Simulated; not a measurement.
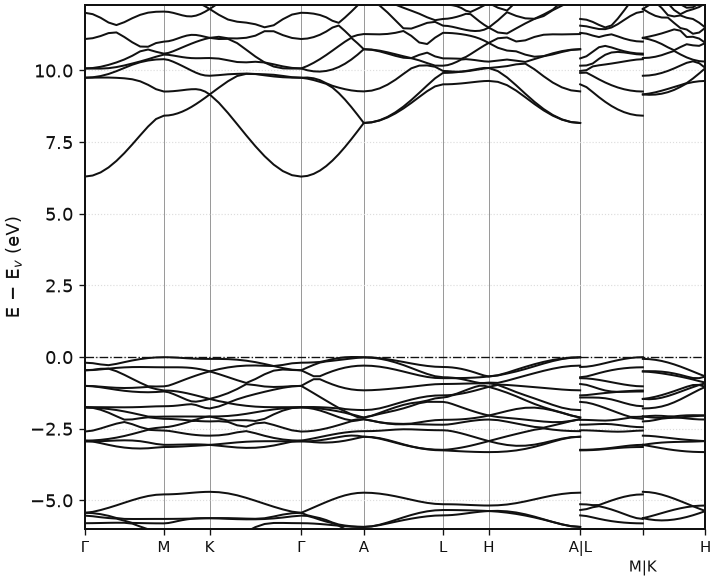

Band structure. Energies are counted from the top of the valence band.

The material is SiO$_{2}$, space group P6_422, 9 atoms in the cell; a = 5.061 Å, c = 5.541 Å (hexagonal axes).

r2SCAN, built-in PAW, no spin polarisation, no spin-orbit coupling, 6×6×5 k mesh, 500 eV cutoff, Fermi-Dirac smearing of 0.05 eV.

**Metal, semiconductor or insulator, and what is the gap?**

An insulator. The gap along this path is 6.30 eV and indirect, from the valence-band top between Γ and A to the conduction-band bottom at Γ; the smallest direct gap is 6.50 eV, at Γ. At M the top valence band lies only 0.01 eV lower.

**How much do the top valence band and the lowest conduction band disperse along the path?**

The top valence band spans 0.7 eV and the lowest conduction band 3.3 eV.

The PAW data sets were made with another functional. LDA, GGA and most meta-GGA functionals understate gaps. The usual form of SiO2 is α-quartz.

Timing: the r2SCAN band structure behind this (9 atoms in its input) took 33 s of wall time on 4 threads of Intel Xeon at 2.5 GHz (Skylake/Cascade Lake), with a peak memory of 0.86 GiB. The host was shared with other jobs. The program was a development build.
